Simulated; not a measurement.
# Neighbours in InSb, shell by shell

InSb, cubic, space group F4̄3m (No. 216), a = 6.519 Å. This is the relaxed structure, by PBEsol.

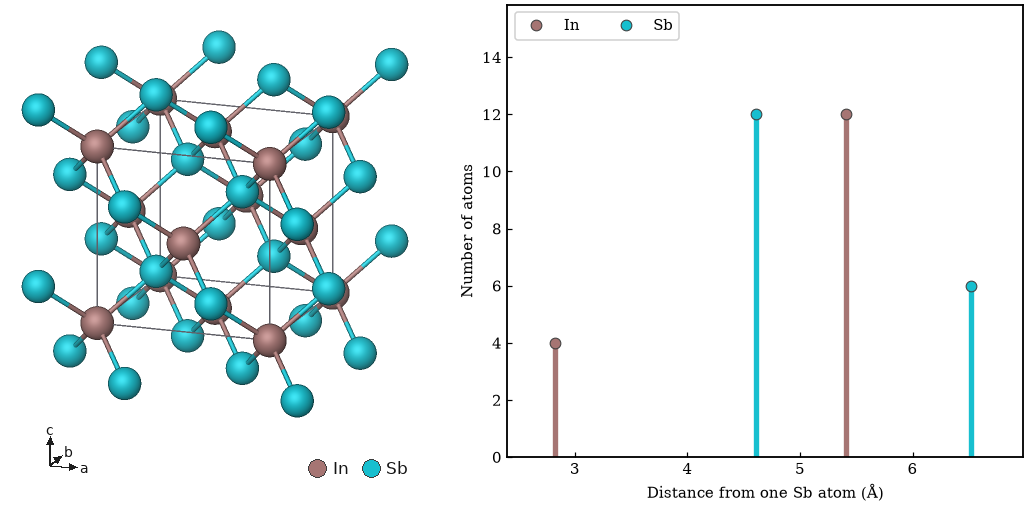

Counting outward from one Sb, the atoms come in shells: 4 In at 2.82 Å, 12 Sb at 4.61 Å, 12 In at 5.41 Å and 6 Sb at 6.52 Å. A pair distribution function has its peaks at these distances, each broadened by the atoms' motion. The nearest other Sb atoms lie 4.61 Å away, 1.63 times as far as the first shell.

```
distance (Å)  element  atoms
       2.823       In      4
       4.610       Sb     12
       5.405       In     12
       6.519       Sb      6
```

The run (cell relaxation, PBEsol, InSb, 2 atoms, k-mesh 10×10×10, cutoff 420 eV) took 23 s on 1 thread of Arm Neoverse V2, shared host.
